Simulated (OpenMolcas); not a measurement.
## Multiconfigurational calculation, with input and output: Cu³⁺

System: Cu³⁺, among 5 point charges of −1.5 e at 2.25 Å, square pyramid (C4v), axial distortion 1.18, whose field is part of the energies.
Method: state-averaged CASSCF, active space 8 electrons in the shell 3d, basis ANO-RCC-VDZP, DKH2 scalar Hamiltonian, spin-orbit coupling by RASSI with atomic mean-field integrals (OpenMolcas).

**The input**
```
&GATEWAY
Coord
1

Cu 0.0 0.0 0.0
Basis=ANO-RCC-VDZP
Group=NoSym
NoMove
AngMom=0.0 0.0 0.0
AMFI
XField
5 Angstrom 0
2.250000 0.000000 0.000000 -1.500000
0.000000 2.250000 0.000000 -1.500000
-2.250000 0.000000 0.000000 -1.500000
0.000000 -2.250000 0.000000 -1.500000
0.000000 0.000000 2.655000 -1.500000
&SEWARD
&RASSCF
FileOrb=start.orb
Symmetry=1
Spin=3
nActEl=8 0 0
Inactive=9
Ras2=5
CIRoot=10 10 1
SDav=10
CIMx=300
Iter=120 100
PrWF=0.3
OrbListing=Nothing
MaxOrb=0
>>> COPY $Project.JobIph JOB001
&RASSCF
FileOrb=start.orb
Symmetry=1
Spin=1
nActEl=8 0 0
Inactive=9
Ras2=5
CIRoot=15 15 1
SDav=15
CIMx=300
Iter=120 100
PrWF=0.3
OrbListing=Nothing
MaxOrb=0
>>> COPY $Project.JobIph JOB002
&RASSI
NrOfJobIphs=2 10 15
1 2 3 4 5 6 7 8 9 10
1 2 3 4 5 6 7 8 9 10 11 12 13 14 15
IphNames
JOB001
JOB002
EJob
SpinOrbit
DIPRint=1.0
SOCoupling=1000.0
Subsets=2
Property=9
'ANGMOM' 1 'ANGMOM' 2 'ANGMOM' 3 'MLTPL  1' 1 'MLTPL  1' 2 'MLTPL  1' 3
'AMFI' 1 'AMFI' 2 'AMFI' 3
SOProperty=3
'ANGMOM' 1 'ANGMOM' 2 'ANGMOM' 3
```

The file start.orb holds starting orbitals from an earlier step. A driver script formed the levels outside the program, from RASSI's spin-orbit matrix and the active-space energies, averaged over the components of each term or state.

Hardware: 1 thread of Arm Neoverse V1, 24 GiB of memory available, shared host.

Command:
```bash
OMP_NUM_THREADS=1 MOLCAS_MEM=1689 MOLCAS_PROJECT=a pymolcas a.inp > a.log  # once for each step of the input, in one work folder
```

**The program's output (extracts)**
```
--- SEWARD ---
Basis set label: CU.ANO-RCC...5S4P2D1F.

      Electronic valence basis set:
      ------------------
      Associated Effective Charge  29.000000 au
      Associated Actual Charge     29.000000 au
      Nuclear Model: Point charge

      Shell  nPrim  nBasis  Cartesian Spherical Contaminant
         s      21       5        X
         p      15       4        X
         d      10       2                 X
         f       6       1                 X
                  Relativistic Douglas-Kroll-Hess integrals:
                    - DKH order of Hamiltonian: 2
                    - DKH order of Properties : 0
                  Atomic mean-field integrals
--- RASSCF ---
Wave function specifications:
      -----------------------------

      Number of closed shell electrons          18
      Number of electrons in active shells       8
      Max number of holes in RAS1 space          0
      Max nr of electrons in RAS3 space          0
      Number of inactive orbitals                9
      Number of active orbitals                  5
      Number of secondary orbitals              20
      Spin quantum number                      1.0
      State symmetry                             1
Orbital specifications:
      -----------------------

      Symmetry species                           1
                                                 a
      Frozen orbitals                            0
      Inactive orbitals                          9
      Active orbitals                            5
      RAS1 orbitals                              0
      RAS2 orbitals                              5
      RAS3 orbitals                              0
      Secondary orbitals                        20
      Deleted orbitals                           0
      Number of basis functions                 34
      Number of CSFs                            10
      Number of root(s) required                10
      Iter CI   SX   CI       RASSCF       Energy    max ROT     max BLB   max BLB  Level Ln srch  Step   QN
          iter iter root      energy       change     param      element    value   shift minimum  type update
 Nr of preliminary CI iterations:   1
      Total energies have been shifted. Add                -1000.00 au
        1   1    7    0  -655.59549625    0.00E+00   1.51E-01*  14  27 1  7.78E-01*  0.00   0.00    SX    NO
        2   1    8    0  -655.90642935   -3.11E-01*  8.02E-02    9  22 1  4.87E-01*  0.00   0.00    SX    NO
        3   1    7    0  -655.95234840   -4.59E-02* -6.53E-02    8  21 1 -2.86E-01*  0.00   0.00    SX    NO
        4   1    8    0  -655.97922259   -2.69E-02* -5.10E-02    9  22 1  2.32E-01*  0.00   0.00    SX    NO
        5   1    7    0  -655.99043447   -1.12E-02* -2.08E-02    8  21 1 -1.85E-01*  0.00   0.55    LS   YES
        6   1    6    0  -656.01464683   -2.42E-02* -2.60E-03   14  27 1  1.71E-02*  0.00   1.11    QN   YES
        7   1    5    0  -656.01488131   -2.34E-04* -7.23E-05    9  22 1  1.19E-03*  0.00   0.97    QN   YES
        8   1    4    0  -656.01488177   -4.63E-07* -1.22E-05    9  22 1  1.02E-04*  0.00   1.05    QN   YES
        9   1    3    0  -656.01488178   -4.14E-09  -2.21E-06   14  27 1  6.72E-06   0.00   1.08    QN   YES
      Convergence after  9 iterations
       10   1    3    0  -656.01488178   -5.18E-11  -2.21E-06   12  31 1 -9.72E-07   0.00   1.08    QN   YES
      Natural orbitals and occupation numbers for root  1
      sym 1:   1.733615   1.266385   2.000000   1.733615   1.266385
      Natural orbitals and occupation numbers for root  2
      sym 1:   1.733615   2.000000   1.733615   1.266385   1.266385
      Natural orbitals and occupation numbers for root  3
      sym 1:   2.000000   2.000000   1.000000   2.000000   1.000000
::    RASSCF root number  1 Total energy:  -1656.04951034
::    RASSCF root number  2 Total energy:  -1656.04951034
::    RASSCF root number  3 Total energy:  -1656.04934947
::    RASSCF root number  4 Total energy:  -1656.04392786
::    RASSCF root number  5 Total energy:  -1656.04193034
::    RASSCF root number  6 Total energy:  -1656.04193034
::    RASSCF root number  7 Total energy:  -1656.04148102
::    RASSCF root number  8 Total energy:  -1655.95523125
::    RASSCF root number  9 Total energy:  -1655.93797342
::    RASSCF root number 10 Total energy:  -1655.93797342
--- RASSCF ---
Wave function specifications:
      -----------------------------

      Number of closed shell electrons          18
      Number of electrons in active shells       8
      Max number of holes in RAS1 space          0
      Max nr of electrons in RAS3 space          0
      Number of inactive orbitals                9
      Number of active orbitals                  5
      Number of secondary orbitals              20
      Spin quantum number                      0.0
      State symmetry                             1
Orbital specifications:
      -----------------------

      Symmetry species                           1
                                                 a
      Frozen orbitals                            0
      Inactive orbitals                          9
      Active orbitals                            5
      RAS1 orbitals                              0
      RAS2 orbitals                              5
      RAS3 orbitals                              0
      Secondary orbitals                        20
      Deleted orbitals                           0
      Number of basis functions                 34
      Number of CSFs                            15
      Number of root(s) required                15
      Iter CI   SX   CI       RASSCF       Energy    max ROT     max BLB   max BLB  Level Ln srch  Step   QN
          iter iter root      energy       change     param      element    value   shift minimum  type update
 Nr of preliminary CI iterations:   1
      Total energies have been shifted. Add                -1000.00 au
        1   1    6    0  -655.91816872    0.00E+00   2.99E-03   14  27 1 -1.16E-02*  0.00   0.00    SX    NO
        2   1    6    0  -655.91824729   -7.86E-05*  1.85E-03    8  21 1 -1.10E-02*  0.00   0.00    SX    NO
        3   1    6    0  -655.91826664   -1.94E-05*  1.67E-03    8  21 1  7.76E-03*  0.00   0.00    SX    NO
        4   1    6    0  -655.91827954   -1.29E-05*  1.40E-03    9  20 1 -6.80E-03*  0.00   0.00    SX    NO
        5   1    6    0  -655.91828886   -9.32E-06* -6.38E-04    8  21 1  5.72E-03*  0.00   0.54    LS   YES
        6   1    4    0  -655.91831229   -2.34E-05*  3.32E-06   14  27 1 -1.99E-05   0.00   1.00    QN   YES
        7   1    3    0  -655.91831229   -4.18E-10   3.75E-07    8  21 1 -2.49E-06   0.00   1.05    QN   YES
      Convergence after  7 iterations
        8   1    3    0  -655.91831229   -3.18E-12   3.75E-07    8  21 1 -3.31E-07   0.00   1.05    QN   YES
      Natural orbitals and occupation numbers for root  1
      sym 1:   1.522758   1.847992   1.596849   1.847992   1.184409
      Natural orbitals and occupation numbers for root  2
      sym 1:   1.555465   1.555465   2.000000   1.444535   1.444535
      Natural orbitals and occupation numbers for root  3
      sym 1:   1.555465   1.444535   2.000000   1.555465   1.444535
::    RASSCF root number  1 Total energy:  -1655.96858323
::    RASSCF root number  2 Total energy:  -1655.96429663
::    RASSCF root number  3 Total energy:  -1655.96429663
::    RASSCF root number  4 Total energy:  -1655.96036439
::    RASSCF root number  5 Total energy:  -1655.95701000
::    RASSCF root number  6 Total energy:  -1655.93283223
::    RASSCF root number  7 Total energy:  -1655.93244322
::    RASSCF root number  8 Total energy:  -1655.91894931
::    RASSCF root number  9 Total energy:  -1655.91894931
::    RASSCF root number 10 Total energy:  -1655.91028206
::    RASSCF root number 11 Total energy:  -1655.90879770
::    RASSCF root number 12 Total energy:  -1655.90487123
::    RASSCF root number 13 Total energy:  -1655.90487123
::    RASSCF root number 14 Total energy:  -1655.90346893
::    RASSCF root number 15 Total energy:  -1655.72466830
--- RASSI ---
SPIN-FREE ENERGIES:
  (Shifted by EMIN (a.u.) =      -1656.0495103382)

 SF State       Relative EMIN(au)   Rel lowest level(eV)    D:o, cm**(-1)      L_eff

     1             0.0000000000        0.0000000000              0.0000         3.0
     2             0.0000000000        0.0000000000              0.0000         3.0
     3             0.0001608713        0.0043775311             35.3072         3.0
     4             0.0055824787        0.1519069853           1225.2125         3.0
     5             0.0075800005        0.2062623220           1663.6178         3.0
     6             0.0075800005        0.2062623220           1663.6178         3.0
     7             0.0080293204        0.2184889400           1762.2321         3.0
    11             0.0809271124        2.2021389143          17761.4482         2.0
    12             0.0852137126        2.3187832482          18702.2482         2.0
    13             0.0852137126        2.3187832482          18702.2482         2.0
    14             0.0891459487        2.4257848410          19565.2742         2.1
    15             0.0925003386        2.5170624408          20301.4777         2.0
     8             0.0942790930        2.5654648157          20691.8692         1.1
    10             0.1115369200        3.0350742097          24479.5244         1.0
     9             0.1115369200        3.0350742097          24479.5244         1.0
    16             0.1166781084        3.1749730746          25607.8848         4.0
    17             0.1170671144        3.1855584656          25693.2618         4.0
    18             0.1305610302        3.5527466226          28654.8340         4.0
    19             0.1305610302        3.5527466226          28654.8340         4.0
    20             0.1392282749        3.7885943652          30557.0743         4.0
    21             0.1407126364        3.8289858984          30882.8540         4.0
    22             0.1446391125        3.9358307578          31744.6159         4.0
    23             0.1446391125        3.9358307578          31744.6159         4.0
    24             0.1460414113        3.9739892502          32052.3849         4.0
    25             0.3248420400        8.8394022200          71294.5870         0.0
     Dipole printing threshold changed to   1.00000000E+00

++ Dipole transition strengths (spin-free states):
   -----------------------------------------------
     for osc. strength at least  1.00000000E+00

  ( Max oscillator strength is only    2.5740306070492670E-007 )
--
Eigenvalues of complex Hamiltonian:
   -----------------------------------
  (Shifted by EMIN (a.u.) =      -1656.0495103382)

 SO State       Relative EMIN(au)   Rel lowest level(eV)    D:o, cm**(-1)     J-value

     1            -0.0063790491        0.0000000000              0.0000         1.7
     2            -0.0062682725        0.0030143849             24.3127         1.6
     3            -0.0053537209        0.0279006016            225.0335         3.0
     4            -0.0053537209        0.0279006016            225.0335         3.0
     5            -0.0046097442        0.0481452408            388.3176         3.4
     6             0.0000206751        0.1741453689           1404.5771         3.5
     7             0.0006066070        0.1900893861           1533.1743         3.7
     8             0.0006066070        0.1900893861           1533.1743         3.7
     9             0.0012785774        0.2083746321           1680.6548         3.9
    10             0.0029395050        0.2535707761           2045.1862         1.6
    11             0.0029395050        0.2535707761           2045.1862         1.6
    12             0.0041403316        0.2862469323           2308.7372         2.2
    13             0.0076320649        0.3812618348           3075.0841         2.2
    14             0.0080567372        0.3928177579           3168.2889         2.8
    15             0.0080567372        0.3928177579           3168.2889         2.8
    16             0.0084001876        0.4021635181           3243.6675         1.5
    17             0.0093779906        0.4287708934           3458.2705         3.0
    18             0.0126174995        0.5169224226           4169.2605         1.3
    19             0.0142097481        0.5602497147           4518.7187         1.9
    20             0.0142097481        0.5602497147           4518.7187         1.9
    21             0.0153542622        0.5913935298           4769.9105         2.0
    22             0.0795739623        2.3389005921          18864.5055         2.0
    23             0.0830242709        2.4327882740          19621.7607         1.8
    24             0.0830242709        2.4327882740          19621.7607         1.8
    25             0.0879431060        2.5666365957          20701.3202         1.1
    26             0.0908364360        2.6453681158          21336.3328         1.0
    27             0.0955659170        2.7740638490          22374.3339         1.8
    28             0.0963426335        2.7951993812          22544.8034         1.5
    29             0.0963426335        2.7951993812          22544.8034         1.5
    30             0.1110982037        3.1967189026          25783.2768         1.0
    31             0.1115166250        3.2081047265          25875.1096         1.0
    32             0.1122672725        3.2285308838          26039.8577         1.2
    33             0.1122672725        3.2285308838          26039.8577         1.2
    34             0.1137052194        3.2676594136          26355.4506         1.0
    35             0.1139392326        3.2740272365          26406.8105         0.8
    36             0.1168315245        3.3527305081          27041.5952         1.6
    37             0.1172775153        3.3648665368          27139.4789         1.6
    38             0.1307047212        3.7302394220          30086.4100         2.9
    39             0.1307047212        3.7302394220          30086.4100         2.9
    40             0.1394023738        3.9669146068          31995.3241         3.5
    41             0.1408637644        4.0066810719          32316.0622         3.5
Weights of the five most important spin-orbit-free states for each spin-orbit state.

 SO State  Total energy (au)           Spin-free states, spin, and weights
 -------------------------------------------------------------------------------------------------------
    1        -0.006379       1 1.0  0.4875    2 1.0  0.4875    7 1.0  0.0094    5 1.0  0.0072    6 1.0  0.0072
    2        -0.006268       2 1.0  0.4853    1 1.0  0.4853    5 1.0  0.0141    6 1.0  0.0141   16 0.0  0.0012
    3        -0.005354       3 1.0  0.5002    2 1.0  0.1974    1 1.0  0.1684    4 1.0  0.1194    7 1.0  0.0097
    4        -0.005354       3 1.0  0.5002    1 1.0  0.1974    2 1.0  0.1684    4 1.0  0.1194    7 1.0  0.0097
    5        -0.004610       3 1.0  0.6290    2 1.0  0.1158    1 1.0  0.1158    6 1.0  0.0693    5 1.0  0.0693
    6         0.000021       4 1.0  0.5099    5 1.0  0.2425    6 1.0  0.2425    2 1.0  0.0020    1 1.0  0.0020
    7         0.000607       6 1.0  0.3433    4 1.0  0.2735    7 1.0  0.2455    5 1.0  0.0907    1 1.0  0.0292
    8         0.000607       5 1.0  0.3433    4 1.0  0.2735    7 1.0  0.2455    6 1.0  0.0907    2 1.0  0.0292
    9         0.001279       7 1.0  0.5389    6 1.0  0.2300    5 1.0  0.2300   24 0.0  0.0008   11 0.0  0.0002
   10         0.002940       2 1.0  0.5695    3 1.0  0.3359    5 1.0  0.0683    6 1.0  0.0174    4 1.0  0.0044
   11         0.002940       1 1.0  0.5695    3 1.0  0.3359    6 1.0  0.0683    5 1.0  0.0174    4 1.0  0.0044
   12         0.004140       1 1.0  0.4239    2 1.0  0.4239    4 1.0  0.0964    5 1.0  0.0273    6 1.0  0.0273
```

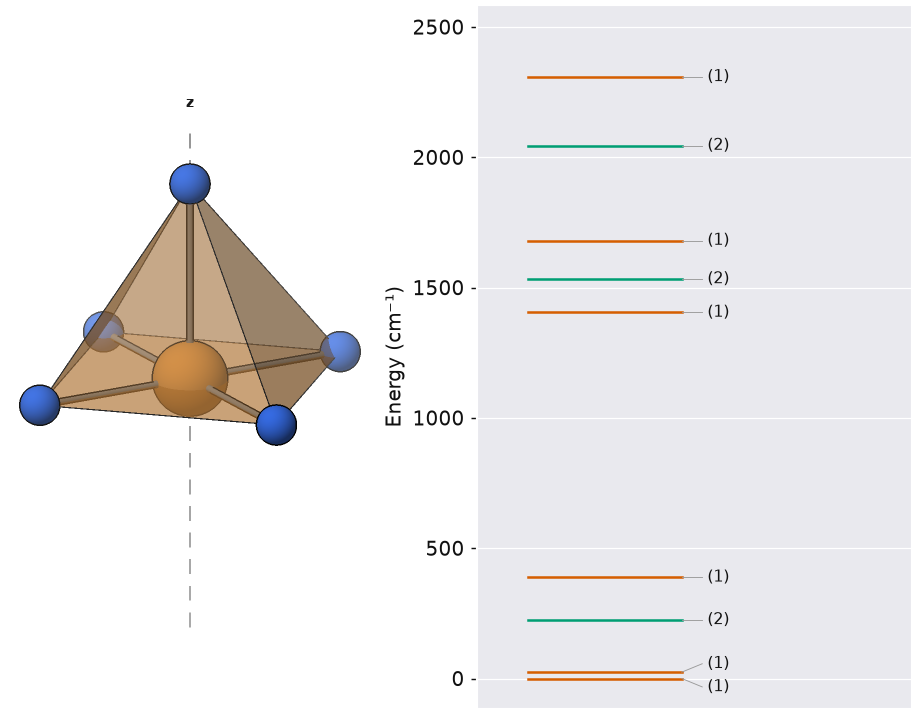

**Figure 1.** Cu³⁺ (3d⁸) among 5 point charges of −1.5 e at 2.25 Å, arranged as: square pyramid (C4v), axial distortion 1.18, with its levels. Labels give the representation in O, Td, D4 or D3 as the site allows (double group for half-integer spin) where it could be assigned and, in brackets, the degeneracy; spin-free states, where drawn, share the zero of the spin-orbit levels. The ground level is non-degenerate, 100 % from states of spin multiplicity 3. The next level lies at 24 cm⁻¹.

**Summary**

| quantity | value |
| --- | --- |
| outcome | converged |
| energy of the lowest spin-free term | −1656.04951 hartree |
| energy of the lowest spin-orbit level | −1656.05589 hartree |
| largest spread among components of a term | 0.0 cm⁻¹ |
| wall time | 5.2 s |

**Remarks**

Without dynamic correlation the splittings between terms come out too large, often by 20 to 50 %. To bear in mind: point charges lack covalency, field too small at true ligand charges.
